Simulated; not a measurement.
## Charge state −3 of V_Ce in CeO2 (Fm-3m)

How does the lattice of CeO2 (Fm-3m) respond to V_Ce at charge −3, and which states lie at the filling edge? The model is a cell of 81 host atoms with 1 Ce taken out.

Method: plane-wave PAW DFT, PBEsol+U (5 eV); relaxation and single points of a defect supercell at fixed charge in a uniform background.

In doubt: a part-filled 4f shell, where there is one, can sit in one of many states, so energies may not be the lowest and differences between runs may mislead; derivatives with an open 4f shell can jump between states, which bears on forces and vibrations.

## (1) The starting structure

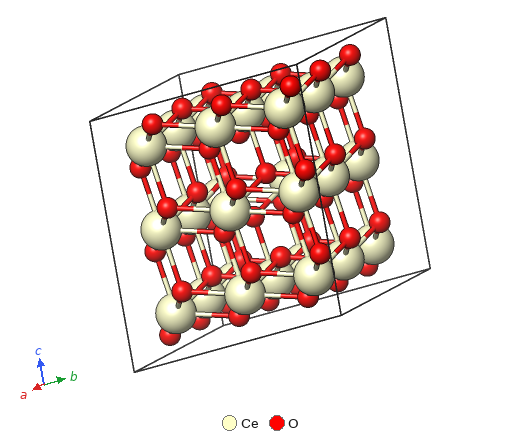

Start, viewed slightly off an axis; cerium light yellow, oxygen red.

The cell holds 80 atoms: 26 Ce and 54 O. Its edges and angles: a = 11.485 Å, b = 11.485 Å, c = 11.485 Å, α = 60.0°, β = 60.0°, γ = 60.0°. It derives from CeO2 (space group Fm-3m). Nearest the centre at fractional (0.667, 0.333, 0.667): O60 at 2.34 Å, O33 at 2.34 Å, O36 at 2.34 Å, O44 at 2.34 Å, O68 at 2.34 Å, O42 at 2.34 Å, O70 at 2.34 Å, O62 at 2.34 Å. The cell carries charge −3.

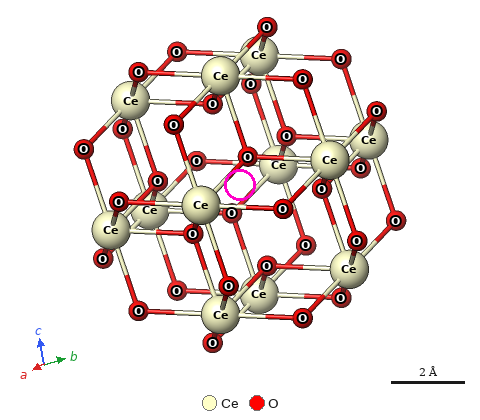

The atoms within 5 Å of the centre. A ring marks the centre wherever it is empty.

Coordinates:

```xyz
80
Lattice="0.0000 8.1214 8.1214 8.1214 0.0000 8.1214 8.1214 8.1214 0.0000" Properties=species:S:1:pos:R:3 pbc="T T T"
Ce    0.0000    0.0000    0.0000
O     1.3536    1.3536    1.3536
O     4.0607    4.0607    4.0607
Ce    2.7071    2.7071    0.0000
O     4.0607    4.0607    1.3536
O     6.7678    6.7678    4.0607
Ce    5.4143    5.4143    0.0000
O     6.7678    6.7678    1.3536
O     9.4750    9.4750    4.0607
Ce    2.7071    0.0000    2.7071
O     4.0607    1.3536    4.0607
O     6.7678    4.0607    6.7678
Ce    5.4143    2.7071    2.7071
O     6.7678    4.0607    4.0607
O     9.4750    6.7678    6.7678
Ce    8.1214    5.4143    2.7071
O     9.4750    6.7678    4.0607
O    12.1821    9.4750    6.7678
Ce    5.4143    0.0000    5.4143
O     6.7678    1.3536    6.7678
O     9.4750    4.0607    9.4750
Ce    8.1214    2.7071    5.4143
O     9.4750    4.0607    6.7678
O    12.1821    6.7678    9.4750
Ce   10.8286    5.4143    5.4143
O    12.1821    6.7678    6.7678
O    14.8893    9.4750    9.4750
Ce    0.0000    2.7071    2.7071
O     1.3536    4.0607    4.0607
O     4.0607    6.7678    6.7678
Ce    2.7071    5.4143    2.7071
O     4.0607    6.7678    4.0607
O     6.7678    9.4750    6.7678
Ce    5.4143    8.1214    2.7071
O     6.7678    9.4750    4.0607
O     9.4750   12.1821    6.7678
Ce    2.7071    2.7071    5.4143
O     4.0607    4.0607    6.7678
O     6.7678    6.7678    9.4750
Ce    5.4143    5.4143    5.4143
O     6.7678    6.7678    6.7678
O     9.4750    9.4750    9.4750
Ce    8.1214    8.1214    5.4143
O     9.4750    9.4750    6.7678
O    12.1821   12.1821    9.4750
Ce    5.4143    2.7071    8.1214
O     6.7678    4.0607    9.4750
O     9.4750    6.7678   12.1821
Ce    8.1214    5.4143    8.1214
O     9.4750    6.7678    9.4750
O    12.1821    9.4750   12.1821
Ce   10.8286    8.1214    8.1214
O    12.1821    9.4750    9.4750
O    14.8893   12.1821   12.1821
Ce    0.0000    5.4143    5.4143
O     1.3536    6.7678    6.7678
O     4.0607    9.4750    9.4750
Ce    2.7071    8.1214    5.4143
O     4.0607    9.4750    6.7678
O     6.7678   12.1821    9.4750
Ce    5.4143   10.8286    5.4143
O     6.7678   12.1821    6.7678
O     9.4750   14.8893    9.4750
Ce    2.7071    5.4143    8.1214
O     4.0607    6.7678    9.4750
O     6.7678    9.4750   12.1821
Ce    5.4143    8.1214    8.1214
O     6.7678    9.4750    9.4750
O     9.4750   12.1821   12.1821
O     9.4750   12.1821    9.4750
O    12.1821   14.8893   12.1821
Ce    5.4143    5.4143   10.8286
O     6.7678    6.7678   12.1821
O     9.4750    9.4750   14.8893
Ce    8.1214    8.1214   10.8286
O     9.4750    9.4750   12.1821
O    12.1821   12.1821   14.8893
Ce   10.8286   10.8286   10.8286
O    12.1821   12.1821   12.1821
O    14.8893   14.8893   14.8893
```

Known beforehand: the electronic dielectric constant, 6.59, and the static one, 24.95, computed on the host (DFPT, PBEsol+U).

The cell's shortest repeat is 11.5 Å.

The total moment is held at 1 μB.

## (2) Relaxing the atoms, PBEsol+U (5 eV)

Each atom starts 0.05 Å or so off its site in a random direction: a symmetric start keeps its symmetry, and would miss off-centre moves and Jahn–Teller distortions. Forces are taken at the zone centre alone. The cell holds 3 electrons more than the neutral one, with a uniform background that keeps it neutral on the whole. The electron count is odd, so at least one spin is unpaired; this run locks the moment at 1 μB.

qm3_M1.relax/input.yaml reads:

```yaml
crystal:
  lattice:
    - [0.0, 2.70713888, 2.70713888]
    - [2.70713888, 0.0, 2.70713888]
    - [2.70713888, 2.70713888, 0.0]
  atoms:
    - { symbol: Ce, position: [0.0, 0.0, 0.0] }
    - { symbol: O, position: [0.25, 0.25, 0.25] }
    - { symbol: O, position: [0.75, 0.75, 0.75] }
  supercell: [3, 3, 3]
  defects: [{ vacancy: 69 }]
total_charge: -3
basis:
  ecutwfc: 420
  xc_grid: 2
hamiltonian:
  xc: pbesol
  hubbard:
    sites: [{ species: Ce, l: f, u_eff: 5.0 }]
    projectors: ortho-atomic
  pseudopotentials: { kind: paw, paw: { folder: soft_1 }, xc_functional: pbe }
kpoints:
  mp_grid: { grid: [1, 1, 1] }
magnetization:
  spin_polarized: true
  initial_magnetization: 1
  spin_locking: { lock_magnetization: hard }
scf:
  occupations: { method: fixed }
  max_iter: 80
output:
  forces: true
  charged_corrections:
    epsilon: 6.59
    static_epsilon: 24.95
    defect_position: [0.666667, 0.333333, 0.666667]
relax:
  f_tol: 0.02
  max_steps: 60
  random_displacement: { amplitude: 0.05, seed: 278 }
checkpoint:
  write: "../qm3_M1.relax.run"
  compress: false
  write_wavefunctions: true
  write_every: 100000
```

The run is started by

```bash
$ dft run input.yaml --threads 4 --pin off --max-ram 17899MiB --backend cpu --events-out ev --progress --plain --runs-dir out
```

Numbers of over 12 decimals in the logs are rounded to 6 here.

The log of the run:

```text
[... repeated set-up lines and file paths are left out, and long positions are rounded to six places ...]
Engine: dft, aarch64-unknown-linux-gnu
Pseudopotentials: kind: paw
Pseudopotential: Ce, paw, valence charge 12, recommended cutoff 420 eV (normal), soft_1/Ce.paw
Pseudopotential: O, paw, valence charge 6, recommended cutoff 420 eV (normal), soft_1/O.paw
Functional definition: PBEsol
  exchange = pbesol_x
  correlation = pbesol_c
Crystal: 80 atoms, lattice volume = 1071.335 Å³
Basis set: ecut = 420 eV, 20875 PW (Γ), exchange–correlation on 160×160×160 points (8 copies of the dense FFT grid, shifted against one another)
Bands: 400, of which v1, the nominal top of the filled ones, is band 320 counted from 1 (319 counted from 0)
Symmetry: 1 space group operations
k-points: 1
Non-local potential: Ce, projectors of the file, l = 0: 3, l = 1: 2, l = 2: 2, l = 3: 3
Non-local potential: O, projectors of the file, l = 0: 2, l = 1: 2, l = 2: 1
PAW form: soft (Blöchl's): semilocal exchange-correlation on the pseudo side does not see the compensation charge
PAW frozen core: Ce, regenerated for the run's functional, and the local potential with it (the file was generated under x = pbe(κ = 0.804, μ = 0.219515), c = pbe(β = 0.066725))
PAW frozen core: O, regenerated for the run's functional, and the local potential with it (the file was generated under x = pbe(κ = 0.804, μ = 0.219515), c = pbe(β = 0.066725))
PAW one-centre angular grid: Ce, 590 points (default); XC on 64 Gauss nodes
PAW one-centre angular grid: O, 110 points (default); XC on 64 Gauss nodes
Initial density: superposition of atomic densities (chi_scale 0.1, normalization cell, long waves kept (reshape's long-wave potential 0.36 eV rms))
Starting moments: Σ|m| = 1 μB on 80 of 80 sites
Initial wavefunctions: pseudopotential atomic-orbital guess
Functional: x = pbesol(κ = 0.804, μ = 0.123457), c = pbesol(β = 0.046)
SCF iter   1: F=—  HF=-198949.855059 eV  |F-HF|=—  |Δ(HF+E_count)|=         —  Δρ=4.10e-2 (↑3.87e-2 ↓4.10e-2)  dr2=5.42e1  dr2_m=1.51e-1  M=1.000 μB ∫|m|=1.065 μB  β_m=0.30  ethr=3.10e-3  ⟨swp⟩=4.0  Hψ=2840  notcnv=0  defer=86
preconditioner: auto → Resta (q_TF=auto, 2.503 Å⁻¹)  ε∞=6.5  [insulator: Δε(μ)=0.259 eV  Ē_g=11.741 eV  n_scr=282 (ndim 8)  ℏωp=27.5 eV  f_vac=0.002  ε∞_Penn≈6.5]
spin=Collinear: Resta preconditioning applied to the charge; magnetization (m = ρ↑ − ρ↓) channel mixes plain (no charge-response kernel on spin).
SCF iter   2: F=—  HF=-198940.157958 eV  |F-HF|=—  |Δ(HF+E_count)|=    9.70e0  Δρ=2.47e-2 (↑2.40e-2 ↓2.47e-2)  dr2=1.68e1  dr2_m=8.11e-2  M=1.000 μB ∫|m|=1.092 μB  β_m=0.44  ethr=3.10e-3  ⟨swp⟩=6.5  Hψ=1943  notcnv=0  defer=126
SCF iter   3: F=—  HF=-198937.641076 eV  |F-HF|=—  |Δ(HF+E_count)|=    2.52e0  Δρ=1.28e-2 (↑9.40e-3 ↓1.28e-2)  dr2=6.92e0  dr2_m=1.16e-1  M=1.000 μB ∫|m|=1.312 μB  β_m=0.52  ethr=2.63e-3  ⟨swp⟩=4.5  Hψ=1447  notcnv=0  defer=132
SCF iter   4: F=—  HF=-198937.613926 eV  |F-HF|=—  |Δ(HF+E_count)|=   2.71e-2  Δρ=1.41e-2 (↑8.17e-3 ↓1.41e-2)  dr2=6.07e0  dr2_m=2.01e-1  M=1.000 μB ∫|m|=1.271 μB  β_m=0.48  ethr=1.08e-3  ⟨swp⟩=4.0  Hψ=1413  notcnv=0  defer=126
SCF iter   5: F=—  HF=-198937.115748 eV  |F-HF|=—  |Δ(HF+E_count)|=   4.98e-1  Δρ=7.54e-3 (↑3.84e-3 ↓7.54e-3)  dr2=1.71e0  dr2_m=7.34e-2  M=1.000 μB ∫|m|=1.263 μB  β_m=0.48  ethr=9.50e-4  ⟨swp⟩=3.0  Hψ=1261  notcnv=0  defer=154
SCF iter   6: F=—  HF=-198937.079153 eV  |F-HF|=—  |Δ(HF+E_count)|=   3.66e-2  Δρ=8.82e-3 (↑2.79e-3 ↓8.82e-3)  dr2=1.63e0  dr2_m=1.37e-1  M=1.000 μB ∫|m|=1.311 μB  β_m=0.40  ethr=2.68e-4  ⟨swp⟩=4.0  Hψ=1640  notcnv=0  defer=152
SCF iter   7: F=—  HF=-198937.005451 eV  |F-HF|=—  |Δ(HF+E_count)|=   7.37e-2  Δρ=4.92e-3 (↑1.99e-3 ↓4.92e-3)  dr2=5.26e-1  dr2_m=4.44e-2  M=1.000 μB ∫|m|=1.310 μB  β_m=0.37  ethr=2.55e-4  ⟨swp⟩=3.0  Hψ=925  notcnv=0  defer=151
SCF iter   8: F=—  HF=-198937.001698 eV  |F-HF|=—  |Δ(HF+E_count)|=   3.75e-3  Δρ=1.90e-3 (↑1.08e-3 ↓1.90e-3)  dr2=6.73e-2  dr2_m=8.10e-3  M=1.000 μB ∫|m|=1.324 μB  β_m=0.52  ethr=8.24e-5  ⟨swp⟩=4.0  Hψ=935  notcnv=0  defer=156
SCF iter   9: F=—  HF=-198937.032585 eV  |F-HF|=—  |Δ(HF+E_count)|=   3.09e-2  Δρ=1.75e-3 (↑8.50e-4 ↓1.75e-3)  dr2=7.14e-2  dr2_m=5.63e-3  M=1.000 μB ∫|m|=1.337 μB  β_m=0.49  ethr=1.05e-5  ⟨swp⟩=5.0  Hψ=1196  notcnv=0  defer=157
SCF iter  10: F=—  HF=-198937.045693 eV  |F-HF|=—  |Δ(HF+E_count)|=   1.31e-2  Δρ=2.84e-3 (↑5.16e-4 ↓2.84e-3)  dr2=1.43e-1  dr2_m=1.75e-2  M=1.000 μB ∫|m|=1.359 μB  β_m=0.40  ethr=1.05e-5  ⟨swp⟩=5.0  Hψ=1038  notcnv=0  defer=157
SCF iter  11: F=—  HF=-198937.045704 eV  |F-HF|=—  |Δ(HF+E_count)|=   1.11e-5  Δρ=1.24e-3 (↑4.34e-4 ↓1.24e-3)  dr2=3.17e-2  dr2_m=2.62e-3  M=1.000 μB ∫|m|=1.360 μB  β_m=0.31  ethr=1.05e-5  ⟨swp⟩=4.0  Hψ=771  notcnv=0  defer=157
SCF iter  12: F=—  HF=-198937.044650 eV  |F-HF|=—  |Δ(HF+E_count)|=   1.05e-3  Δρ=4.38e-4 (↑2.26e-4 ↓4.38e-4)  dr2=4.25e-3  dr2_m=3.07e-4  M=1.000 μB ∫|m|=1.360 μB  β_m=0.30  ethr=4.97e-6  ⟨swp⟩=2.5  Hψ=907  notcnv=0  defer=157
SCF iter  13: F=—  HF=-198937.047421 eV  |F-HF|=—  |Δ(HF+E_count)|=   2.77e-3  Δρ=2.35e-4 (↑1.40e-4 ↓2.35e-4)  dr2=1.11e-3  dr2_m=9.10e-5  M=1.000 μB ∫|m|=1.363 μB  β_m=0.36  ethr=6.66e-7  ⟨swp⟩=2.0  Hψ=1055  notcnv=0  defer=157
SCF iter  14: F=—  HF=-198937.048007 eV  |F-HF|=—  |Δ(HF+E_count)|=   5.85e-4  Δρ=1.51e-4 (↑8.50e-5 ↓1.51e-4)  dr2=4.16e-4  dr2_m=4.37e-5  M=1.000 μB ∫|m|=1.364 μB  β_m=0.45  ethr=1.74e-7  ⟨swp⟩=2.0  Hψ=1004  notcnv=0  defer=157
SCF iter  15: F=—  HF=-198937.048461 eV  |F-HF|=—  |Δ(HF+E_count)|=   4.55e-4  Δρ=1.06e-4 (↑3.90e-5 ↓1.06e-4)  dr2=2.19e-4  dr2_m=2.36e-5  M=1.000 μB ∫|m|=1.366 μB  β_m=0.45  ethr=6.51e-8  ⟨swp⟩=2.5  Hψ=1202  notcnv=0  defer=157
SCF iter  16: F=—  HF=-198937.048564 eV  |F-HF|=—  |Δ(HF+E_count)|=   1.03e-4  Δρ=9.76e-5 (↑2.22e-5 ↓9.76e-5)  dr2=1.76e-4  dr2_m=2.03e-5  M=1.000 μB ∫|m|=1.366 μB  β_m=0.42  ethr=3.42e-8  ⟨swp⟩=2.0  Hψ=1012  notcnv=0  defer=157
SCF iter  17: F=—  HF=-198937.048580 eV  |F-HF|=—  |Δ(HF+E_count)|=   1.62e-5  Δρ=1.21e-4 (↑1.93e-5 ↓1.21e-4)  dr2=2.57e-4  dr2_m=3.29e-5  M=1.000 μB ∫|m|=1.366 μB  β_m=0.31  ethr=2.75e-8  ⟨swp⟩=2.0  Hψ=772  notcnv=0  defer=157
SCF iter  18: F=—  HF=-198937.048584 eV  |F-HF|=—  |Δ(HF+E_count)|=   3.27e-6  Δρ=4.91e-5 (↑1.28e-5 ↓4.91e-5)  dr2=4.69e-5  dr2_m=5.20e-6  M=1.000 μB ∫|m|=1.366 μB  β_m=0.48  ethr=2.75e-8  ⟨swp⟩=2.0  Hψ=689  notcnv=0  defer=157
SCF iter  19: F=—  HF=-198937.048594 eV  |F-HF|=—  |Δ(HF+E_count)|=   1.07e-5  Δρ=7.38e-5 (↑1.44e-5 ↓7.38e-5)  dr2=1.03e-4  dr2_m=1.15e-5  M=1.000 μB ∫|m|=1.367 μB  β_m=0.34  ethr=7.34e-9  ⟨swp⟩=2.0  Hψ=977  notcnv=0  defer=157
[...]
SCF 1 converged in 23 iterations: F = -198937.048598 eV  dr2 = 5.05e-7
  greatest PAW one-centre occupation: 0.984 electrons in one spin orbital (limit 2), on the Ce atom at site 24 (counted from 0), in its partial waves of l = 0
relax step   1: F+E_penalty+E_count = -198937.04859816 eV  Δ(F+E_penalty+E_count) = +0.000e0 eV  max|allowed force component| = 2.314e0 eV/Å  Δτ_max = 0.0000 Å  (23 SCF iters, dr2 threshold 1.00e-5 eV, accepted)
[... the SCF cycles and remarks between the steps are left out from here to the last step ...]
relax step   2: F+E_penalty+E_count = -198939.34285783 eV  Δ(F+E_penalty+E_count) = -2.294e0 eV  max|allowed force component| = 1.389e0 eV/Å  Δτ_max = 0.1948 Å  (14 SCF iters, dr2 threshold 1.00e-4 eV, accepted)
relax step   3: F+E_penalty+E_count = -198939.93392194 eV  Δ(F+E_penalty+E_count) = -5.911e-1 eV  max|allowed force component| = 1.760e-1 eV/Å  Δτ_max = 0.0903 Å  (13 SCF iters, dr2 threshold 1.00e-4 eV, accepted)
relax step   4: F+E_penalty+E_count = -198939.96550718 eV  Δ(F+E_penalty+E_count) = -3.159e-2 eV  max|allowed force component| = 1.216e-1 eV/Å  Δτ_max = 0.0658 Å  (16 SCF iters, dr2 threshold 1.94e-6 eV, accepted)
relax step   5: F+E_penalty+E_count = -198939.97145412 eV  Δ(F+E_penalty+E_count) = -5.947e-3 eV  max|allowed force component| = 1.206e-2 eV/Å  Δτ_max = 0.0229 Å  (15 SCF iters, dr2 threshold 9.25e-7 eV, accepted)
iter 1 solved again at ethr=5.05e-12 eV; its pass at ethr=3.10e-3 eV (dr2=3.22e-8 eV) is discarded
SCF iter   1: F=—  HF=-198939.971454 eV  |F-HF|=—  |Δ(HF+E_count)|=         —  Δρ=8.48e-7 (↑5.92e-7 ↓8.48e-7)  dr2=3.23e-8  dr2_m=8.66e-10  M=1.000 μB ∫|m|=1.321 μB  β_m=0.30  ethr=5.05e-12  ⟨swp⟩=1.0  Hψ=1946  notcnv=0  defer=155
iter 2 did not close the SCF: its close was put off for a magnetic moment that had not settled (scf_convergence_deferred on its scf_iter line)
SCF iter   2: F=-198939.971454 eV  HF=-198939.971454 eV  |F-HF|=1.37e-9  |Δ(HF+E_count)|=   7.51e-9  Δρ=1.40e-6 (↑4.21e-7 ↓1.40e-6)  dr2=3.30e-8  dr2_m=4.59e-9  M=1.000 μB ∫|m|=1.321 μB  β_m=0.29  ethr=5.05e-12  ⟨swp⟩=3.0  Hψ=1696  notcnv=0
SCF iter   3: F=-198939.971454 eV  HF=-198939.971454 eV  |F-HF|=4.13e-9  |Δ(HF+E_count)|=   3.73e-9  Δρ=6.48e-7 (↑4.43e-7 ↓6.48e-7)  dr2=2.08e-8  dr2_m=4.77e-10  M=1.000 μB ∫|m|=1.321 μB  ethr=5.05e-12  ⟨swp⟩=2.0  Hψ=1763  notcnv=0
SCF 6 converged in 3 iterations: F = -198939.971454 eV  dr2 = 2.08e-8
relax step   6: F+E_penalty+E_count = -198939.97145412 eV  Δ(F+E_penalty+E_count) = -5.821e-9 eV  max|allowed force component| = 1.206e-2 eV/Å  Δτ_max = 0.0000 Å  (3 SCF iters, accepted)
NSCF: frozen V_eff on 1 k-points
the band table was solved once a step of the walk had ended and its energy, with any forces and stress, was formed, with the checks that follow a solve (3238 applications of the Hamiltonian). They found nothing against the state; [...]
SCF converged after 3 iterations
Magnetization: 1.0000 μB (320.0000 up, 319.0000 down)
Absolute magnetization: 1.3358 μB (∫|ρ↑−ρ↓|, with the PAW one-centre terms)
Spin contamination: 0.0058 ħ² per cell (⟨S²⟩ above its minimum at these occupations)
Per-site moments (μB) at R_I (Å): [(-0.000305505, 0.956018), (-1.783610915129713e-5, 0.963330), (0.00896245, 0.965619), [... 77 left out ...]
Free energy (F): -198939.971454 eV
Harris-Foulkes:  -198939.971454 eV  (|F-HF|=4.13e-9)
Internal energy: -198939.971454 eV  (E = F + TS)
E sigma→0 (E₀):  -198939.971454 eV
Fermi energy:    10.536992 (↑ 10.406546, ↓ 10.536992) eV
--- Per-component energies (eV) ---
  E_band       = 214.190086
  E_kinetic    = 15516.235163
  E_local      = -26181.279933  (includes V_loc(G=0)·N_el)
  E_nonlocal   = 5174.662941
  E_hartree    = 9791.168226
  E_xc         = -7778.822670
  E_vxc        = -9584.120124  (∫ρ·V_xc dr)
  E_hubbard    = 46.804831  (on-site DFT+U / exact-exchange correction)
  E_vhub       = 42.651552  (the Hubbard potential's part of the band-sum identity)
  E_paw        = -150904.030129  (= ΣΔE_a)
  E_vpaw       = -4336.335548  (= ΣTr[D̂ρ^β])
  E_aug_tail   = 0.041562  (compensation charges beyond the density's cutoff)
  E_ewald      = -44612.529081
  E_core_change = 7.777637  (= ΣΔE_core)
  E_smearing   = -0.000000  (= −TS)
  E_closure    = -0.000000  (closes the sum)
  E_deformation_potential = -64.564033  (in the stress; not in F)
  Σ components = -198939.971454   (vs F -198939.971454, Δ=0.00e0)
--- Forces (eV/Å), atoms counted from 1 ---
  atom   1  Ce    -0.00149883     0.01152673     0.00487635
  atom   2  O     -0.00093973    -0.00068251    -0.00129245
  [... 30 atoms left out ...]
  atom  33  O      0.00048944     0.00003698     0.00002740
  [... 2 atoms left out ...]
  atom  36  O     -0.00035299    -0.00030764     0.00189532
  [... 5 atoms left out ...]
  atom  42  O     -0.00372559     0.00443756    -0.00066031
  [... 1 atom left out ...]
  atom  44  O      0.00080670    -0.00116631    -0.00183763
  [... 15 atoms left out ...]
  atom  60  O      0.00218175    -0.00065580     0.00160004
  [... 1 atom left out ...]
  atom  62  O     -0.00011267     0.00020689     0.00094538
  [... 1 atom left out ...]
  atom  64  Ce     0.00707155     0.00540026     0.00769154
  [... 3 atoms left out ...]
  atom  68  O      0.00199167     0.00135628    -0.00211081
  [... 1 atom left out ...]
  atom  70  O     -0.00413626    -0.00338335    -0.00232004
  [... 7 atoms left out ...]
  atom  78  Ce     0.01020075    -0.00308913     0.00647492
  [... 2 atoms left out ...]
  max |Σ_I F_I| component: 1.43e-4 eV/Å
--- Charged-cell corrections in eV (Makov–Payne, q = -3.000 e, ε = 24.950) ---
  F (periodic)     = -198939.971454  (uncorrected; the corrections below are reported, never added to it)
  E_corr1          = +0.733092  (monopole, q²α_M/2εL)
  F Makov-Payne    = -198939.238363  (F + E_corr1; no measured alignment; for a localised charge, not one spread in a band: unchecked)
  no potential alignment in this run, which stands beside a crystal: run the host's input off dft write-host-input, and read the two finished runs by dft place-levels (neither reads a slab, a wire or a sheet, whose cell leaves a vacuum)
--- Band table (eV) ---
  k-point 0 ↑: bands = ["-23.0775", "-22.9843", "-22.9475", "-22.9474", [... 392 left out ...] "13.1482", "13.1504", "13.1504", "13.1506"]
  k-point 0 ↓: bands = ["-23.0783", "-22.9839", "-22.9482", "-22.9481", [... 392 left out ...] "13.1383", "13.1436", "13.1436", "13.1471"]
Occupation matrices written to <dir>
--- The result so far, ahead of a search for a lower minimum behind the relaxation; the run's own can be another ---
--- Relaxed structure (6 steps of the walk, 6 accepted, 0 SCFs on fresh bases) ---
  F+E_penalty+E_count = -198939.97145412 eV   max|allowed force component| = 1.206e-2 eV/Å
  atoms:
    - { symbol: Ce, position: [0.000339, -0.000231, 0.000384] }
    - { symbol: O, position: [0.083784, 0.082369, 0.083641] }
    [... 30 atoms left out ...]
    - { symbol: O, position: [0.576609, 0.243563, 0.576650] }
    [... 2 atoms left out ...]
    - { symbol: O, position: [0.576448, 0.243389, 0.936986] }
    [... 5 atoms left out ...]
    - { symbol: O, position: [0.576342, 0.604054, 0.576455] }
    [... 1 atom left out ...]
    - { symbol: O, position: [0.397178, 0.423325, 0.756377] }
    [... 15 atoms left out ...]
    - { symbol: O, position: [0.937809, 0.243080, 0.576230] }
    [... 1 atom left out ...]
    - { symbol: O, position: [0.756672, 0.062939, 0.756848] }
    [... 1 atom left out ...]
    - { symbol: Ce, position: [0.666720, 0.333666, -0.003283] }
    [... 3 atoms left out ...]
    - { symbol: O, position: [0.756749, 0.423786, 0.395893] }
    [... 1 atom left out ...]
    - { symbol: O, position: [0.756902, 0.423995, 0.757100] }
    [... 7 atoms left out ...]
    - { symbol: Ce, position: [0.666748, 0.663571, 0.666756] }
    [... 82 atoms left out ...]
```

Run time: 5.4 min. Hardware: 4 threads of Arm Neoverse V2, shared host; peak memory 2.8 GiB.

[end of part 1 of 2]

[Logs are printed without paths, hosts, clocks, repeated set-up lines and the standing remarks that a program may print on its own settings, such as how far it seeks lower states.]

[Hosts, paths, dates, database ids (printed as entryN), source tags and the programs' standing remarks are cut or masked in the printed files.]

[A defect's name tells the site on which it was built; relaxed atoms can leave that site.]

[For some hosts the program warned that the k-mesh of the response run may be too coarse for force constants and the static dielectric constant; such warnings are not shown here.]
